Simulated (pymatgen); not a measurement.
# VAg₃O₄ seen with X-rays and with neutrons

VAg₃O₄ (space group I4̄2m, No. 121), a = 4.979 Å and c = 9.727 Å. Both patterns were computed from this one structure by kinematic theory, for Cu Kα₁ radiation (1.5406 Å) and neutrons of 1.5402 Å (nuclear scattering alone). The axis d doesn’t depend on the wavelength, so lines of the same planes stand at the same place.

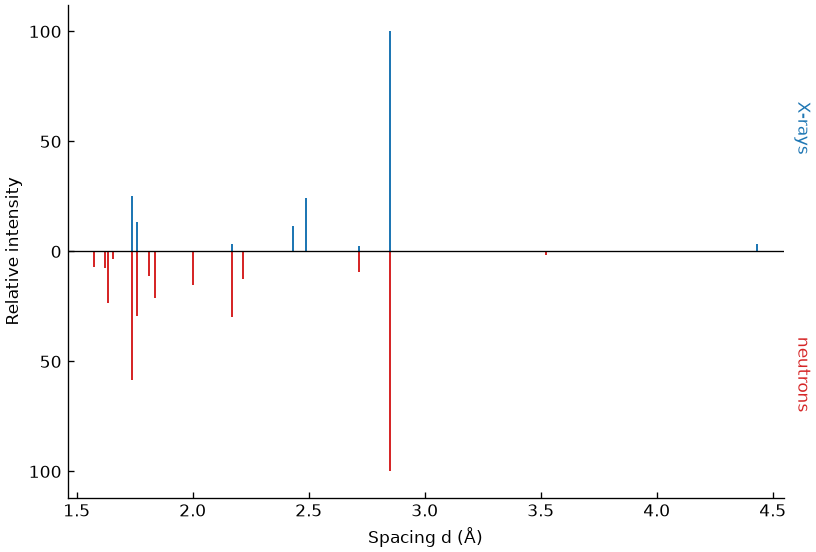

(112), at d = 2.852 Å, is the strongest line with both in the range shown. (204) goes from 25 % with X-rays to 58 % with neutrons. X-rays scatter from electrons, so Ag with 47 of them outweighs O with 8, and the atoms' scattering falls off towards small d. Neutrons scatter from nuclei, without such a fall-off, and with scattering lengths that have nothing to do with the number of electrons: 5.9 fm for Ag, −0.4 fm for V and 5.8 fm for O. The negative sign of V means a phase opposite to that of the other nuclei. Both patterns are scaled to their strongest line in the range shown; lines under about 2 % are missing.

Measured cost of the runs behind these results (pymatgen, VAg3O4), all on 1 thread of Arm Neoverse V1, shared host:

| run | wall time |
| --- | --- |
| X-ray powder pattern | 1.5 s |
| neutron powder pattern | 1.5 s |
